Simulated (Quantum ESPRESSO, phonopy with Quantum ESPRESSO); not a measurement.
**CdS (Hawleyite): linear response and finite displacements**

Do displaced supercells give the phonons of CdS (Hawleyite) that linear response gives?

Calculated with Quantum ESPRESSO 7.5; DFT LDA, scalar-relativistic, plane waves, GBRV ultrasoft pseudopotentials.

### Step 1. The starting structure

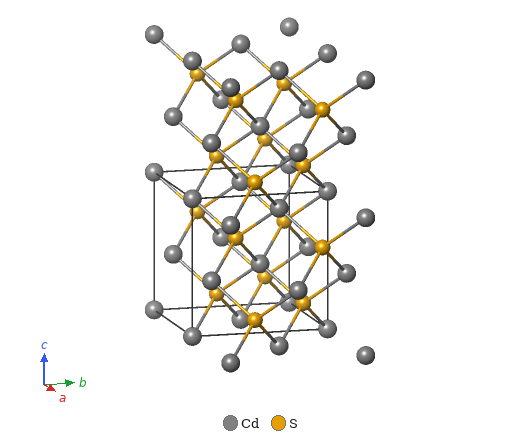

Start, viewed slightly off an axis; cadmium grey, sulfur orange. 2×1×2 cells are drawn. This picture shows the conventional cell, with its axes. Bonds to atoms that aren't drawn are left out. Some periodic images of atoms are drawn too.

Structure file:

```cif
data_structure
_symmetry_space_group_name_H-M 'F-43m'
_symmetry_Int_Tables_number 216
_cell_length_a 5.8330
_cell_length_b 5.8330
_cell_length_c 5.8330
_cell_angle_alpha 90.000
_cell_angle_beta 90.000
_cell_angle_gamma 90.000
_cell_volume 198.46
loop_
_atom_site_label
_atom_site_type_symbol
_atom_site_symmetry_multiplicity
_atom_site_Wyckoff_symbol
_atom_site_fract_x
_atom_site_fract_y
_atom_site_fract_z
_atom_site_occupancy
Cd1 Cd 4 a 0.00000 0.00000 0.00000 1
S1 S 4 d 0.25000 0.25000 0.75000 1
```

### Step 2. A first look

A cheap run with smearing and empty bands tells whether the crystal has a gap, which decides between fixed occupations and smearing later on.

probe.in reads:

```
&control
   calculation = 'scf'
   prefix = 'x'
   outdir = './tmp'
   pseudo_dir = './pseudo'
   tprnfor = .true.
   tstress = .true.
   verbosity = 'high'
/
&system
   ibrav = 0
   nat = 2
   ntyp = 2
   ecutwfc = 40.0
   ecutrho = 240.0
   occupations = 'smearing'
   smearing = 'gaussian'
   degauss = 0.01
/
&electrons
   conv_thr = 1.0d-07
   mixing_beta = 0.7
   electron_maxstep = 100
/
ATOMIC_SPECIES
 Cd    112.4140  Cd.upf
 S      32.0600  S.upf
CELL_PARAMETERS angstrom
    -2.916500000    0.000000000    2.916500000
     0.000000000    2.916500000    2.916500000
    -2.916500000    2.916500000    0.000000000
ATOMIC_POSITIONS crystal
 Cd     0.000000000   0.000000000   0.000000000
 S      0.250000000   0.250000000   0.250000000
K_POINTS automatic
 6 6 6 0 0 0
```

The run is started by

```bash
$ OMP_NUM_THREADS=1 mpirun -n 4 pw.x -nk 4 -in probe.in > probe.out
```

What it wrote:

```text
[banners, grids, parts of the stress and lines that vanish by symmetry left out]
Program PWSCF v.7.5
     Message from routine setup:
     using ibrav=0 with symmetry is DISCOURAGED, use correct ibrav instead
[...]
kinetic-energy cutoff     =      40.0000  Ry
     charge density cutoff     =     240.0000  Ry
     scf convergence threshold =      1.0E-07
[...]
Exchange-correlation=  SLA  PZ   NOGX NOGC
                           (   1   1   0   0   0   0   0)
[...]
24 Sym. Ops. (no inversion) found
[...]
(     0          1          0      )
                  (     0          0          1      )
[...]
(  0.0000000  1.0000000  0.0000000 )
                  ( -0.0000000 -0.0000000  1.0000000 )
[...]
(     1          0         -1      )
                  (     0          0         -1      )
[...]
(  0.0000000  1.0000000  0.0000000 )
[...]
(    -1          0          1      )
                  (    -1          0          0      )
[...]
( -0.0000000 -0.0000000  1.0000000 )
                  (  0.0000000 -1.0000000 -0.0000000 )
[...]
number of k points=    16  Gaussian smearing, width (Ry)=  0.0100
[...]
End of self-consistent calculation
[...]
the Fermi energy is     5.7776 ev
!    total energy              =    -138.69665727 Ry
[...]
convergence has been achieved in   7 iterations
[...]
atom    1 type  1   force =     0.00000000   -0.00000000    0.00000000
     atom    2 type  2   force =    -0.00000000    0.00000000   -0.00000000
[...]
Total force =     0.000000     Total SCF correction =     0.000000
[...]
total   stress  (Ry/bohr**3)                   (kbar)     P=      -23.72
[...]
XML data file, charge density, pseudopotentials, collected wavefunctions

   JOB DONE.
```

It took 2.3 s on 4 MPI ranks of Arm Neoverse V2, shared host; 9 s of CPU time.

Read from the output:

```yaml
volume_per_atom: 24.81 Å³
pressure: -2.372 GPa
gap_on_the_k_mesh: 0.8287 eV
```

A gap of 0.83 eV opens on this mesh, so the crystal is taken as an insulator; the start stands at -2.4 GPa.

### Step 3. Relaxing the cell and atoms

The relaxation runs at a cutoff a fifth above that of the response, since stress converges more slowly with the basis than frequencies do. Forces and stress are brought to rest with tight thresholds.

relax.in reads:

```
&control
   calculation = 'vc-relax'
   prefix = 'x'
   outdir = './tmp'
   pseudo_dir = './pseudo'
   tprnfor = .true.
   tstress = .true.
   forc_conv_thr = 2.0d-05
   etot_conv_thr = 1.0d-07
   nstep = 40
/
&system
   ibrav = 0
   nat = 2
   ntyp = 2
   ecutwfc = 48
   ecutrho = 288.0
   occupations = 'fixed'
   nbnd = 11
/
&electrons
   conv_thr = 1.0d-11
   mixing_beta = 0.7
   electron_maxstep = 100
/
&ions
/
&cell
   press_conv_thr = 0.2
/
ATOMIC_SPECIES
 Cd    112.4140  Cd.upf
 S      32.0600  S.upf
CELL_PARAMETERS angstrom
    -2.916500000    0.000000000    2.916500000
     0.000000000    2.916500000    2.916500000
    -2.916500000    2.916500000    0.000000000
ATOMIC_POSITIONS crystal
 Cd     0.000000000   0.000000000   0.000000000
 S      0.250000000   0.250000000   0.250000000
K_POINTS automatic
 8 8 8 0 0 0
```

The run is started by

```bash
$ OMP_NUM_THREADS=1 mpirun -n 4 pw.x -nk 4 -in relax.in > relax.out
```

What it wrote:

```text
[banners, grids, parts of the stress and lines that vanish by symmetry left out]
[banner, memory and clock lines left out]
Program PWSCF v.7.5

[...]
kinetic-energy cutoff     =      48.0000  Ry
     charge density cutoff     =     288.0000  Ry
     scf convergence threshold =      1.0E-11
[...]
energy convergence thresh.=      1.0E-07
     force convergence thresh. =      2.0E-05
     press convergence thresh. =      2.0E-01
     Exchange-correlation=  SLA  PZ   NOGX NOGC
                           (   1   1   0   0   0   0   0)
[...]
24 Sym. Ops. (no inversion) found
[...]
number of k points=    29
[...]
End of self-consistent calculation
[...]
highest occupied, lowest unoccupied level (ev):     5.3484    6.1792
!    total energy              =    -138.69735052 Ry
[...]
convergence has been achieved in  11 iterations
[...]
atom    1 type  1   force =    -0.00000000    0.00000000   -0.00000000
     atom    2 type  2   force =     0.00000000   -0.00000000    0.00000000
     Total force =     0.000000     Total SCF correction =     0.000000
[...]
total   stress  (Ry/bohr**3)                   (kbar)     P=      -23.23
[...]
number of bfgs steps    =   0
[...]
CELL_PARAMETERS (angstrom)
[...]
ATOMIC_POSITIONS (crystal)
Cd              -0.0000000000       -0.0000000000        0.0000000000
S                0.2500000000        0.2500000000        0.2500000000
[...]
New effective cutoffs (rho, wfc):  289.51   48.37
[...]
End of self-consistent calculation
[...]
highest occupied, lowest unoccupied level (ev):     5.5034    6.3587
!    total energy              =    -138.69788513 Ry
[...]
convergence has been achieved in   7 iterations
[...]
atom    1 type  1   force =     0.00000000   -0.00000000   -0.00000000
     atom    2 type  2   force =    -0.00000000    0.00000000   -0.00000000
     Total force =     0.000000     Total SCF correction =     0.000000
[...]
total   stress  (Ry/bohr**3)                   (kbar)     P=      -16.52
[...]
number of bfgs steps    =   1
[...]
CELL_PARAMETERS (angstrom)
[...]
ATOMIC_POSITIONS (crystal)
Cd              -0.0000000000       -0.0000000000       -0.0000000000
S                0.2500000000        0.2500000000        0.2500000000
[...]
New effective cutoffs (rho, wfc):  292.98   48.95
[...]
End of self-consistent calculation
[...]
highest occupied, lowest unoccupied level (ev):     5.7416    6.6332
!    total energy              =    -138.69832413 Ry
[...]
convergence has been achieved in  10 iterations
[...]
atom    1 type  1   force =     0.00000000   -0.00000000    0.00000000
     atom    2 type  2   force =     0.00000000   -0.00000000   -0.00000000
     Total force =     0.000000     Total SCF correction =     0.000000
[...]
total   stress  (Ry/bohr**3)                   (kbar)     P=       -5.65
[...]
number of bfgs steps    =   2
[...]
CELL_PARAMETERS (angstrom)
[...]
ATOMIC_POSITIONS (crystal)
[...]
New effective cutoffs (rho, wfc):  294.78   49.25
[...]
End of self-consistent calculation
[...]
highest occupied, lowest unoccupied level (ev):     5.8659    6.7758
!    total energy              =    -138.69837874 Ry
[...]
convergence has been achieved in  10 iterations
[...]
atom    1 type  1   force =     0.00000000    0.00000000   -0.00000000
     atom    2 type  2   force =    -0.00000000   -0.00000000    0.00000000
     Total force =     0.000000     Total SCF correction =     0.000000
[...]
total   stress  (Ry/bohr**3)                   (kbar)     P=        0.29
[...]
number of bfgs steps    =   3
[...]
CELL_PARAMETERS (angstrom)
[...]
ATOMIC_POSITIONS (crystal)
[...]
New effective cutoffs (rho, wfc):  294.69   49.23
[...]
End of self-consistent calculation
[...]
highest occupied, lowest unoccupied level (ev):     5.8599    6.7689
!    total energy              =    -138.69837888 Ry
[...]
convergence has been achieved in   6 iterations
[...]
atom    1 type  1   force =     0.00000000    0.00000000    0.00000000
     atom    2 type  2   force =     0.00000000    0.00000000    0.00000000
     Total force =     0.000000     Total SCF correction =     0.000000
[...]
total   stress  (Ry/bohr**3)                   (kbar)     P=       -0.01
[...]
number of bfgs steps    =   4
[...]
small trust_radius: resetting bfgs history
[...]
CELL_PARAMETERS (angstrom)
[...]
ATOMIC_POSITIONS (crystal)
[...]
New effective cutoffs (rho, wfc):  294.70   49.23
[...]
End of self-consistent calculation
[...]
highest occupied, lowest unoccupied level (ev):     5.8599    6.7690
!    total energy              =    -138.69837888 Ry
[...]
convergence has been achieved in   2 iterations
[...]
atom    1 type  1   force =     0.00000000    0.00000000   -0.00000000
     atom    2 type  2   force =     0.00000000    0.00000000    0.00000000
     Total force =     0.000000     Total SCF correction =     0.000000
[...]
total   stress  (Ry/bohr**3)                   (kbar)     P=       -0.00
[...]
bfgs converged in   6 scf cycles and   5 bfgs steps
[...]
End of BFGS Geometry Optimization
     Final enthalpy           =    -138.6983788794 Ry
     File ./tmp/x.bfgs deleted, as requested
[...]
CELL_PARAMETERS (angstrom)
[...]
ATOMIC_POSITIONS (crystal)
Cd              -0.0000000000       -0.0000000000       -0.0000000000
S                0.2500000000        0.2500000000        0.2500000000
[...]
Final scf calculation at the relaxed structure.
[...]
kinetic-energy cutoff     =      48.0000  Ry
     charge density cutoff     =     288.0000  Ry
     scf convergence threshold =      1.0E-13
[...]
press convergence thresh. =      2.0E-01
     Exchange-correlation=  SLA  PZ   NOGX NOGC
                           (   1   1   0   0   0   0   0)
[...]
24 Sym. Ops. (no inversion) found
[...]
number of k points=    29
[...]
c_bands:  1 eigenvalues not converged
     c_bands:  1 eigenvalues not converged
     c_bands:  1 eigenvalues not converged
[...]
c_bands:  3 eigenvalues not converged
[...]
End of self-consistent calculation
[...]
highest occupied, lowest unoccupied level (ev):     5.8600    6.7689
!    total energy              =    -138.69815092 Ry
[...]
convergence has been achieved in  15 iterations
[...]
atom    1 type  1   force =     0.00000000    0.00000000    0.00000000
     atom    2 type  2   force =    -0.00000000   -0.00000000    0.00000000
     Total force =     0.000000     Total SCF correction =     0.000000
[...]
total   stress  (Ry/bohr**3)                   (kbar)     P=        1.16
[...]
XML data file, charge density, pseudopotentials, collected wavefunctions
```

It took 29 s on 4 MPI ranks; 1.9 min of CPU time.

The steps of the relaxation:

| step | energy less that of the first step (eV) | largest force (eV/Å) | pressure (GPa) | volume (Å³) |
| --- | --- | --- | --- | --- |
| 1 | 0.0000 | 0.0000 | -2.32 | 49.62 |
| 2 | -0.0073 | 0.0000 | -1.65 | 49.03 |
| 3 | -0.0132 | 0.0000 | -0.57 | 48.16 |
| 4 | -0.0140 | 0.0000 | 0.03 | 47.72 |
| 5 | -0.0140 | 0.0000 | 0.00 | 47.74 |
| 6 | -0.0140 | 0.0000 | 0.00 | 47.74 |
| 7 | -0.0109 | 0.0000 | 0.12 | 47.74 |

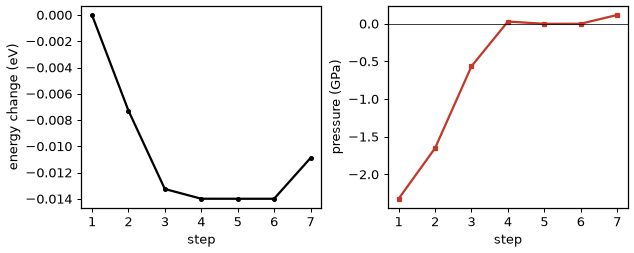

Energy and pressure along the relaxation.

| conventional cell, symmetrised | before | after | change |
| --- | --- | --- | --- |
| a (Å) | 5.833 | 5.759 | -1.3 % |
| b (Å) | 5.833 | 5.759 | -1.3 % |
| c (Å) | 5.833 | 5.759 | -1.3 % |
| volume (Å³/atom) | 24.81 | 23.87 | -3.8 % |

The relaxed structure:

```
CELL_PARAMETERS angstrom
-2.87933 0.00000 2.87933
0.00000 2.87933 2.87933
-2.87933 2.87933 0.00000
ATOMIC_POSITIONS crystal
Cd 0.00000 0.00000 0.00000
S 0.25000 0.25000 0.25000
```

The last row of the table of steps is pw.x's closing run on a basis chosen anew for the final cell, so its energy can jump.

This step gave:

| Item | Value |
| --- | --- |
| volume per atom | 23.87 Å³ |
| pressure | 0.1160 GPa |
| gap on the k-mesh | 0.9089 eV |

The volume changes by -3.8 % from the cell with which this run began.

### Step 4. Relaxation

A variable-cell run keeps the plane waves of its start, so its end shows a stress on a fresh basis; a second run from that cell removes it.

Edit relax.in of step 3 so:

```diff
@@ -34,5 +34,5 @@
 CELL_PARAMETERS angstrom
-    -2.916500000    0.000000000    2.916500000
-     0.000000000    2.916500000    2.916500000
-    -2.916500000    2.916500000    0.000000000
+    -2.879325150    0.000000000    2.879325150
+     0.000000000    2.879325150    2.879325150
+    -2.879325150    2.879325150    0.000000000
 ATOMIC_POSITIONS crystal
```

What it wrote:

```text
[banners, grids, parts of the stress and lines that vanish by symmetry left out]
[banner, memory and clock lines left out]
Program PWSCF v.7.5

[...]
kinetic-energy cutoff     =      48.0000  Ry
     charge density cutoff     =     288.0000  Ry
     scf convergence threshold =      1.0E-11
[...]
energy convergence thresh.=      1.0E-07
     force convergence thresh. =      2.0E-05
     press convergence thresh. =      2.0E-01
     Exchange-correlation=  SLA  PZ   NOGX NOGC
                           (   1   1   0   0   0   0   0)
[...]
24 Sym. Ops. (no inversion) found
[...]
number of k points=    29
[...]
c_bands:  1 eigenvalues not converged
[...]
End of self-consistent calculation
[...]
highest occupied, lowest unoccupied level (ev):     5.8600    6.7689
!    total energy              =    -138.69815092 Ry
[...]
press convergence thresh. =      2.0E-01
     Exchange-correlation=  SLA  PZ   NOGX NOGC
                           (   1   1   0   0   0   0   0)
[...]
24 Sym. Ops. (no inversion) found
[...]
number of k points=    29
[...]
c_bands:  1 eigenvalues not converged
     c_bands:  1 eigenvalues not converged
[...]
c_bands:  2 eigenvalues not converged
[...]
End of self-consistent calculation
[...]
highest occupied, lowest unoccupied level (ev):     5.8363    6.7419
!    total energy              =    -138.69816048 Ry
[...]
convergence has been achieved in  16 iterations
[...]
atom    1 type  1   force =     0.00000000    0.00000000   -0.00000000
     atom    2 type  2   force =    -0.00000000   -0.00000000    0.00000000
     Total force =     0.000000     Total SCF correction =     0.000000
[...]
total   stress  (Ry/bohr**3)                   (kbar)     P=       -0.03
[...]
XML data file, charge density, pseudopotentials, collected wavefunctions
```

Run time: 23 s. Hardware: 4 MPI ranks.

Little changed from the start: no atom moved by 0.005 Å and no cell edge by 0.1 %.

Numbers from this step:

```yaml
volume_per_atom: 23.91 Å³
pressure: -0.003000 GPa
gap_on_the_k_mesh: 0.9056 eV
```

### Step 5. Ground state

The response is built on this ground state, so it is converged far tighter than an energy would need. With a gap, occupations are fixed, which also allows the response to an electric field.

scf.in reads:

```
&control
   calculation = 'scf'
   prefix = 'x'
   outdir = './tmp'
   pseudo_dir = './pseudo'
   tprnfor = .true.
   tstress = .true.
/
&system
   ibrav = 0
   nat = 2
   ntyp = 2
   ecutwfc = 40.0
   ecutrho = 240.0
   occupations = 'fixed'
   nbnd = 11
/
&electrons
   conv_thr = 1.0d-12
   mixing_beta = 0.7
   electron_maxstep = 100
/
ATOMIC_SPECIES
 Cd    112.4140  Cd.upf
 S      32.0600  S.upf
CELL_PARAMETERS angstrom
    -2.880990076    0.000000000    2.880990076
     0.000000000    2.880990076    2.880990076
    -2.880990076    2.880990076    0.000000000
ATOMIC_POSITIONS crystal
 Cd     0.000000000   0.000000000   0.000000000
 S      0.250000000   0.250000000   0.250000000
K_POINTS automatic
 8 8 8 0 0 0
```

The run is started by

```bash
$ OMP_NUM_THREADS=1 mpirun -n 4 pw.x -nk 4 -in scf.in > scf.out
```

What it wrote:

```text
[banners, grids, parts of the stress and lines that vanish by symmetry left out]
[banner, memory and clock lines left out]
Program PWSCF v.7.5

[...]
kinetic-energy cutoff     =      40.0000  Ry
     charge density cutoff     =     240.0000  Ry
     scf convergence threshold =      1.0E-12
[...]
Exchange-correlation=  SLA  PZ   NOGX NOGC
                           (   1   1   0   0   0   0   0)
[...]
24 Sym. Ops. (no inversion) found
[...]
number of k points=    29
[...]
c_bands:  1 eigenvalues not converged
[...]
End of self-consistent calculation
[...]
highest occupied, lowest unoccupied level (ev):     5.8365    6.7419
!    total energy              =    -138.69767418 Ry
[...]
convergence has been achieved in  13 iterations
[...]
atom    1 type  1   force =     0.00000000    0.00000000    0.00000000
     atom    2 type  2   force =     0.00000000    0.00000000   -0.00000000
     Total force =     0.000000     Total SCF correction =     0.000000
[...]
total   stress  (Ry/bohr**3)                   (kbar)     P=       -0.21
[...]
XML data file, charge density, pseudopotentials, collected wavefunctions
```

Wall time 4.2 s (4 MPI ranks).

Numbers from this step:

- pressure: -0.021 GPa
- gap on the k-mesh: 0.9054 eV

The cell stands at -0.021 GPa, close enough for phonons.

(Part 1 of 4 ends here.)

[Host names and launcher messages were left out of these logs when they were recorded.]

[Logs are printed without paths, hosts, clocks, repeated set-up lines and the standing remarks that a program may print on its own settings, such as how far it seeks lower states.]

[Hosts, paths, dates, database ids (printed as entryN), source tags and the programs' standing remarks are cut or masked in the printed files.]
